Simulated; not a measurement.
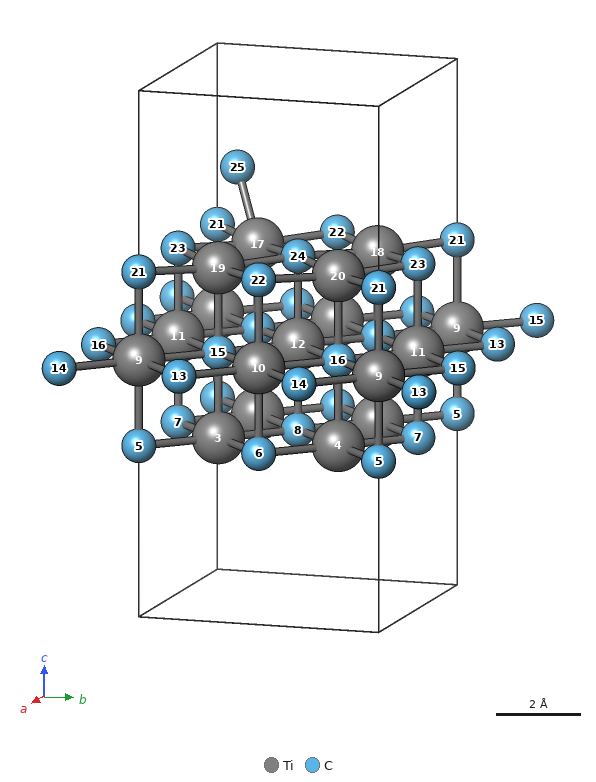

Figure 1. The starting structure (ball-and-stick view of the cell of the calculation, with the vacuum cut short, seen slightly off an axis; bonded neighbours outside the cell are drawn too; atoms are numbered from 1 in the order of the input). An atom can appear more than once, as a periodic image.

Geometry relaxation, with input and output: Ti$_{12}$C$_{13}$ (part 1 of 3)

System: Ti$_{12}$C$_{13}$ (slab, 25 atoms in the cell).
Method: DFT LDA, scalar-relativistic, plane waves, PAW, no spin polarisation.

The structure derives from an entry of the Crystallography Open Database. The input holds or restrains some coordinates. Forces given for the steps count only the free coordinates. Figures and captions count atoms from 1; the log counts them from 0 in places.

Input file:
```yaml
crystal:
  lattice:
    - [6.0257129982, 0.0, 0.0]
    - [0.0, 6.0257129982, 0.0]
    - [0.0, 0.0, 19.7334903671]
  atoms:
    - { symbol: Ti, position: [0.25, 0.25, 0.2027010896] }
    - { symbol: Ti, position: [0.25, 0.75, 0.2027010896] }
    - { symbol: Ti, position: [0.75, 0.25, 0.2027010896] }
    - { symbol: Ti, position: [0.75, 0.75, 0.2027010896] }
    - { symbol: C, position: [0.0, 0.0, 0.2027010896] }
    - { symbol: C, position: [0.0, 0.5, 0.2027010896] }
    - { symbol: C, position: [0.5, 0.0, 0.2027010896] }
    - { symbol: C, position: [0.5, 0.5, 0.2027010896] }
    - { symbol: Ti, position: [0.0, 0.0, 0.3085377016] }
    - { symbol: Ti, position: [0.0, 0.5, 0.3085377016] }
    - { symbol: Ti, position: [0.5, 0.0, 0.3085377016] }
    - { symbol: Ti, position: [0.5, 0.5, 0.3085377016] }
    - { symbol: C, position: [0.25, 0.25, 0.3079312156] }
    - { symbol: C, position: [0.25, 0.75, 0.3079312156] }
    - { symbol: C, position: [0.75, 0.25, 0.3079312156] }
    - { symbol: C, position: [0.75, 0.75, 0.3079312156] }
    - { symbol: Ti, position: [0.25, 0.25, 0.4124330642] }
    - { symbol: Ti, position: [0.25, 0.75, 0.4124330642] }
    - { symbol: Ti, position: [0.75, 0.25, 0.4124330642] }
    - { symbol: Ti, position: [0.75, 0.75, 0.4124330642] }
    - { symbol: C, position: [0.0, 0.0, 0.4172343673] }
    - { symbol: C, position: [0.0, 0.5, 0.4172343673] }
    - { symbol: C, position: [0.5, 0.0, 0.4172343673] }
    - { symbol: C, position: [0.5, 0.5, 0.4172343673] }
    - { symbol: C, position: [0.125, 0.125, 0.4976390652] }
basis:
  ecutwfc: 420
kpoints:
  mp_grid: { grid: [5, 5, 1] }
hamiltonian:
  xc: lda
scf:
  occupations: { method: gaussian, width: 0.1 }
output:
  forces: true
  eigenvalues: true
relax:
  adjacent_minimum: "off"
  f_tol: 0.025
  max_steps: 16
  constraints:
    - { sites: [0, 1, 2, 3, 4, 5, 6, 7, 8, 9, 10, 11, 12, 13, 14, 15, 16, 17, 18, 19, 20, 21, 22, 23] }
    - { sites: [24], fix: xy }
efield:
  axis: 3
  dipole_correction: true
  ramp_width: 0.04
```

Launched with:
```bash
dft run input.yaml --threads 4 --pin off --max-ram 12288MiB --backend cpu --events-out ev --progress --plain --runs-dir out
```

Log:
```
Engine: dft, aarch64-unknown-linux-gnu
Pseudopotentials: kind: paw
Pseudopotential: Ti, paw, valence charge 12, recommended cutoff 420 eV (normal), Ti.paw
Pseudopotential: C, paw, valence charge 4, recommended cutoff 420 eV (normal), C.paw
Functional definition: SPW92
  exchange = slater_x
  correlation = pw_c
Crystal: 25 atoms, lattice volume = 716.508 Å³
Basis set: ecut = 420 eV, 13989 PW (Γ)
Bands: 123, of which v1, the nominal top of the filled ones, is band 98 counted from 1 (97 counted from 0)
Symmetry: 2 space group operations
Space group: Cm (ITA 8), of the structure as read, at distance tolerance 8.9e-5 Å
k-points: 9 of 25 (time reversal used)
Non-local potential: Ti, projectors of the file, l = 0: 3, l = 1: 2, l = 2: 3, l = 3: 1
Non-local potential: C, projectors of the file, l = 0: 2, l = 1: 2, l = 2: 1
PAW form: soft (Blöchl's): semilocal exchange-correlation on the pseudo side does not see the compensation charge
PAW frozen core: Ti, regenerated for the run's functional, and the local potential with it (the file was generated under x = pbe(κ = 0.804, μ = 0.2195149727645171), c = pbe(β = 0.06672455060314922))
PAW frozen core: C, regenerated for the run's functional, and the local potential with it (the file was generated under x = pbe(κ = 0.804, μ = 0.2195149727645171), c = pbe(β = 0.06672455060314922))
PAW one-centre angular grid: Ti, 590 points (default); XC on 64 Gauss nodes
PAW one-centre angular grid: C, 110 points (default); XC on 64 Gauss nodes
Initial density: superposition of atomic densities (neutral atoms: chi_scale 0, normalization atom), corrected by the library's trained network
Initial wavefunctions: pseudopotential atomic-orbital guess
Functional: x = slater, c = lda
SCF iter   1: F=—  HF=-32570.542100 eV  |F-HF|=—  |Δ(HF+E_count)|=         —  Δρ=7.47e-3  dr2=8.89e-1  ethr=1.77e-3  p=-0.269 e·Å  D=-6.80e-2 V/Å  ΔV_dip=1.34 eV  dr2_dipole=1.68e-1  V_vac-E_F(+/−)=5.81/4.47 eV  ⟨swp⟩=7.2  Hψ=5116  notcnv=0
efield: sawtooth ramp at fractional position 0.8302 (placed from the atoms, in the widest stretch of the axis that holds none; the zero of the levels goes with the place), width 0.0400; the density the first Hamiltonian is built on has a dipole p = -0.269 e·Å; the dipole correction subtracts the counter field D = -6.80e-2 V/Å, which shifts the + side's vacuum level by +1.34 eV against the − side's; the planar-averaged density in the ramp window peaks in size at 9.5e-5 e/Å³
preconditioner: auto → LDOS  [metal: Δε(μ)=0.044 eV  Ē_g=6.344 eV  σ=0.100 eV  W_gap=0.24  n_scr=128 (ndim 8)  ℏωp=13.9 eV  f_vac=0.586  D(μ)=5.47/eV (n_scr^D=18)  β→1.0]
SCF iter   2: F=—  HF=-32570.654797 eV  |F-HF|=—  |Δ(HF+E_count)|=   1.13e-1  Δρ=1.06e-2  dr2=1.47e0  ethr=4.53e-4  p=-0.261 e·Å  D=-6.60e-2 V/Å  ΔV_dip=1.30 eV  dr2_dipole=8.83e-2  V_vac-E_F(+/−)=5.82/4.52 eV  ⟨swp⟩=2.4  Hψ=1791  notcnv=0  defer=167
SCF iter   3: F=—  HF=-32570.459183 eV  |F-HF|=—  |Δ(HF+E_count)|=   1.96e-1  Δρ=2.22e-3  dr2=5.74e-2  ethr=4.53e-4  p=-0.276 e·Å  D=-6.98e-2 V/Å  ΔV_dip=1.38 eV  dr2_dipole=1.63e-3  V_vac-E_F(+/−)=5.82/4.44 eV  ⟨swp⟩=2.0  Hψ=1402  notcnv=0  defer=167
SCF iter   4: F=—  HF=-32570.454222 eV  |F-HF|=—  |Δ(HF+E_count)|=   4.96e-3  Δρ=1.03e-3  dr2=1.34e-2  ethr=2.93e-5  p=-0.282 e·Å  D=-7.11e-2 V/Å  ΔV_dip=1.40 eV  dr2_dipole=1.29e-3  V_vac-E_F(+/−)=5.82/4.42 eV  ⟨swp⟩=3.6  Hψ=2142  notcnv=0  defer=167
SCF iter   5: F=—  HF=-32570.452785 eV  |F-HF|=—  |Δ(HF+E_count)|=   1.44e-3  Δρ=4.88e-4  dr2=2.76e-3  ethr=6.83e-6  p=-0.283 e·Å  D=-7.13e-2 V/Å  ΔV_dip=1.41 eV  dr2_dipole=4.06e-4  V_vac-E_F(+/−)=5.82/4.41 eV  ⟨swp⟩=2.0  Hψ=1519  notcnv=0  defer=165
SCF iter   6: F=—  HF=-32570.452817 eV  |F-HF|=—  |Δ(HF+E_count)|=   3.14e-5  Δρ=2.37e-4  dr2=5.94e-4  ethr=1.41e-6  p=-0.283 e·Å  D=-7.14e-2 V/Å  ΔV_dip=1.41 eV  dr2_dipole=1.54e-5  V_vac-E_F(+/−)=5.82/4.41 eV  ⟨swp⟩=2.0  Hψ=1282  notcnv=0  defer=165
SCF iter   7: F=—  HF=-32570.452865 eV  |F-HF|=—  |Δ(HF+E_count)|=   4.84e-5  Δρ=9.62e-5  dr2=8.39e-5  ethr=3.03e-7  p=-0.282 e·Å  D=-7.11e-2 V/Å  ΔV_dip=1.40 eV  dr2_dipole=1.27e-6  V_vac-E_F(+/−)=5.82/4.41 eV  ⟨swp⟩=2.0  Hψ=1330  notcnv=0  defer=165
SCF iter   8: F=—  HF=-32570.452874 eV  |F-HF|=—  |Δ(HF+E_count)|=   9.02e-6  Δρ=4.77e-5  dr2=2.52e-5  ethr=4.28e-8  p=-0.282 e·Å  D=-7.11e-2 V/Å  ΔV_dip=1.40 eV  dr2_dipole=1.62e-7  V_vac-E_F(+/−)=5.82/4.41 eV  ⟨swp⟩=2.7  Hψ=1516  notcnv=0  defer=165
SCF iter   9: F=-32570.452874 eV  HF=-32570.452876 eV  |F-HF|=1.77e-6  |Δ(HF+E_count)|=   2.03e-6  Δρ=1.71e-5  dr2=3.32e-6  ethr=7.97e-9  p=-0.282 e·Å  D=-7.11e-2 V/Å  ΔV_dip=1.40 eV  dr2_dipole=2.35e-8  V_vac-E_F(+/−)=5.82/4.41 eV  ⟨swp⟩=18.1  Hψ=5681  notcnv=0
SCF 1 converged in 9 iterations: F = -32570.452874 eV  dr2 = 3.32e-6
  greatest PAW one-centre occupation: 0.999 electrons in one spin orbital (limit 2), on the Ti atom at site 11 (counted from 0), in its partial waves of l = 0
relax step   1: F+E_penalty+E_count = -32570.45287439 eV  Δ(F+E_penalty+E_count) = +0.000e0 eV  max|allowed force component| = 3.010e0 eV/Å  Δτ_max = 0.0000 Å  (9 SCF iters, dr2 threshold 1.56e-5 eV, accepted)
Initial density: handed on by an earlier stage of this run
Initial wavefunctions: those handed on with the density
iter 1 solved again at ethr=3.78e-4 eV; its pass at ethr=3.10e-3 eV (dr2=7.42e-1 eV) is discarded
SCF iter   1: F=—  HF=-32570.823636 eV  |F-HF|=—  |Δ(HF+E_count)|=         —  Δρ=6.81e-3  dr2=7.58e-1  ethr=3.78e-4  p=-0.282 e·Å  D=-7.11e-2 V/Å  ΔV_dip=1.40 eV  dr2_dipole=1.07e-1  V_vac-E_F(+/−)=5.88/4.47 eV  ⟨swp⟩=1.0  Hψ=3083  notcnv=0  defer=144
efield: sawtooth ramp at fractional position 0.8302 (handed on by an earlier solve), width 0.0400; the density the first Hamiltonian is built on has a dipole p = -0.282 e·Å; the dipole correction subtracts the counter field D = -7.11e-2 V/Å, which shifts the + side's vacuum level by +1.40 eV against the − side's; the planar-averaged density in the ramp window peaks in size at 6.1e-6 e/Å³
preconditioner: auto → LDOS  [metal: Δε(μ)=0.113 eV  Ē_g=6.419 eV  σ=0.100 eV  W_gap=0.47  n_scr=128 (ndim 8)  ℏωp=13.9 eV  f_vac=0.586  D(μ)=5.60/eV (n_scr^D=18)  β→1.0]
SCF iter   2: F=—  HF=-32570.771539 eV  |F-HF|=—  |Δ(HF+E_count)|=   5.21e-2  Δρ=2.78e-3  dr2=9.90e-2  ethr=3.78e-4  p=-0.284 e·Å  D=-7.16e-2 V/Å  ΔV_dip=1.41 eV  dr2_dipole=2.79e-3  V_vac-E_F(+/−)=5.82/4.41 eV  ⟨swp⟩=2.2  Hψ=1447  notcnv=0  defer=144
SCF iter   3: F=—  HF=-32570.768816 eV  |F-HF|=—  |Δ(HF+E_count)|=   2.72e-3  Δρ=1.85e-3  dr2=4.47e-2  ethr=5.05e-5  p=-0.275 e·Å  D=-6.95e-2 V/Å  ΔV_dip=1.37 eV  dr2_dipole=1.38e-3  V_vac-E_F(+/−)=5.80/4.43 eV  ⟨swp⟩=2.4  Hψ=2054  notcnv=0  defer=143
SCF iter   4: F=—  HF=-32570.764813 eV  |F-HF|=—  |Δ(HF+E_count)|=   4.00e-3  Δρ=6.73e-4  dr2=6.72e-3  ethr=2.28e-5  p=-0.274 e·Å  D=-6.93e-2 V/Å  ΔV_dip=1.37 eV  dr2_dipole=5.72e-4  V_vac-E_F(+/−)=5.79/4.42 eV  ⟨swp⟩=2.1  Hψ=1387  notcnv=0  defer=143
SCF iter   5: F=—  HF=-32570.764421 eV  |F-HF|=—  |Δ(HF+E_count)|=   3.92e-4  Δρ=2.81e-4  dr2=7.94e-4  ethr=3.43e-6  p=-0.273 e·Å  D=-6.90e-2 V/Å  ΔV_dip=1.36 eV  dr2_dipole=7.40e-5  V_vac-E_F(+/−)=5.78/4.42 eV  ⟨swp⟩=2.0  Hψ=1382  notcnv=0  defer=148
SCF iter   6: F=—  HF=-32570.764484 eV  |F-HF|=—  |Δ(HF+E_count)|=   6.25e-5  Δρ=1.56e-4  dr2=2.32e-4  ethr=4.05e-7  p=-0.272 e·Å  D=-6.88e-2 V/Å  ΔV_dip=1.36 eV  dr2_dipole=3.15e-6  V_vac-E_F(+/−)=5.77/4.42 eV  ⟨swp⟩=2.0  Hψ=1448  notcnv=0  defer=148
SCF iter   7: F=-32570.764451 eV  HF=-32570.764463 eV  |F-HF|=1.15e-5  |Δ(HF+E_count)|=   2.09e-5  Δρ=5.20e-5  dr2=2.70e-5  ethr=5.10e-8  p=-0.272 e·Å  D=-6.86e-2 V/Å  ΔV_dip=1.35 eV  dr2_dipole=2.34e-9  V_vac-E_F(+/−)=5.77/4.42 eV  ⟨swp⟩=16.4  Hψ=6230  notcnv=0
SCF 2 converged in 7 iterations: F = -32570.764451 eV  dr2 = 2.70e-5
relax step   2: F+E_penalty+E_count = -32570.76445142 eV  Δ(F+E_penalty+E_count) = -3.116e-1 eV  max|allowed force component| = 1.924e0 eV/Å  Δτ_max = 0.1241 Å  (7 SCF iters, dr2 threshold 1.00e-4 eV, accepted)
iter 1 solved again at ethr=6.14e-4 eV; its pass at ethr=3.10e-3 eV (dr2=1.20e0 eV) is discarded
SCF iter   1: F=—  HF=-32571.011817 eV  |F-HF|=—  |Δ(HF+E_count)|=         —  Δρ=9.13e-3  dr2=1.24e0  ethr=6.14e-4  p=-0.272 e·Å  D=-6.86e-2 V/Å  ΔV_dip=1.35 eV  dr2_dipole=1.12e-1  V_vac-E_F(+/−)=5.84/4.48 eV  ⟨swp⟩=1.0  Hψ=3259  notcnv=0  defer=155
efield: sawtooth ramp at fractional position 0.8302 (handed on by an earlier solve), width 0.0400; the density the first Hamiltonian is built on has a dipole p = -0.272 e·Å; the dipole correction subtracts the counter field D = -6.86e-2 V/Å, which shifts the + side's vacuum level by +1.35 eV against the − side's; the planar-averaged density in the ramp window peaks in size at 6.2e-6 e/Å³
preconditioner: auto → LDOS  [metal: Δε(μ)=0.111 eV  Ē_g=6.469 eV  σ=0.100 eV  W_gap=0.45  n_scr=128 (ndim 8)  ℏωp=13.9 eV  f_vac=0.588  D(μ)=5.57/eV (n_scr^D=18)  β→1.0]
SCF iter   2: F=—  HF=-32570.909404 eV  |F-HF|=—  |Δ(HF+E_count)|=   1.02e-1  Δρ=4.31e-3  dr2=2.62e-1  ethr=6.14e-4  p=-0.247 e·Å  D=-6.23e-2 V/Å  ΔV_dip=1.23 eV  dr2_dipole=9.81e-3  V_vac-E_F(+/−)=5.63/4.40 eV  ⟨swp⟩=2.3  Hψ=1465  notcnv=0  defer=155
SCF iter   3: F=—  HF=-32570.890978 eV  |F-HF|=—  |Δ(HF+E_count)|=   1.84e-2  Δρ=1.83e-3  dr2=4.42e-2  ethr=1.34e-4  p=-0.243 e·Å  D=-6.14e-2 V/Å  ΔV_dip=1.21 eV  dr2_dipole=2.19e-3  V_vac-E_F(+/−)=5.65/4.44 eV  ⟨swp⟩=2.0  Hψ=1764  notcnv=0  defer=155
SCF iter   4: F=—  HF=-32570.888556 eV  |F-HF|=—  |Δ(HF+E_count)|=   2.42e-3  Δρ=8.05e-4  dr2=9.33e-3  ethr=2.26e-5  p=-0.242 e·Å  D=-6.10e-2 V/Å  ΔV_dip=1.20 eV  dr2_dipole=6.72e-4  V_vac-E_F(+/−)=5.63/4.42 eV  ⟨swp⟩=2.0  Hψ=1286  notcnv=0  defer=155
SCF iter   5: F=—  HF=-32570.888003 eV  |F-HF|=—  |Δ(HF+E_count)|=   5.53e-4  Δρ=3.70e-4  dr2=1.18e-3  ethr=4.76e-6  p=-0.239 e·Å  D=-6.05e-2 V/Å  ΔV_dip=1.19 eV  dr2_dipole=6.33e-5  V_vac-E_F(+/−)=5.62/4.42 eV  ⟨swp⟩=2.0  Hψ=1403  notcnv=0  defer=155
SCF iter   6: F=—  HF=-32570.888100 eV  |F-HF|=—  |Δ(HF+E_count)|=   9.67e-5  Δρ=2.10e-4  dr2=3.70e-4  ethr=6.00e-7  p=-0.238 e·Å  D=-6.02e-2 V/Å  ΔV_dip=1.19 eV  dr2_dipole=1.11e-6  V_vac-E_F(+/−)=5.61/4.42 eV  ⟨swp⟩=2.6  Hψ=1405  notcnv=0  defer=155
SCF iter   7: F=-32570.888059 eV  HF=-32570.888108 eV  |F-HF|=4.90e-5  |Δ(HF+E_count)|=   8.80e-6  Δρ=9.45e-5  dr2=8.30e-5  ethr=5.10e-8  p=-0.238 e·Å  D=-6.01e-2 V/Å  ΔV_dip=1.19 eV  dr2_dipole=1.25e-6  V_vac-E_F(+/−)=5.61/4.42 eV  ⟨swp⟩=16.8  Hψ=6395  notcnv=0
SCF 3 converged in 7 iterations: F = -32570.888059 eV  dr2 = 8.30e-5
relax step   3: F+E_penalty+E_count = -32570.88805935 eV  Δ(F+E_penalty+E_count) = -1.236e-1 eV  max|allowed force component| = 8.362e-1 eV/Å  Δτ_max = 0.1812 Å  (7 SCF iters, dr2 threshold 1.00e-4 eV, accepted)
```

A run of the LDA relaxation behind this (25 atoms in its input) needed 48 s on 4 threads of AMD EPYC 9R45 (Zen 5), with a peak memory of 2.1 GiB. The host was shared with other jobs. The program was a development build.
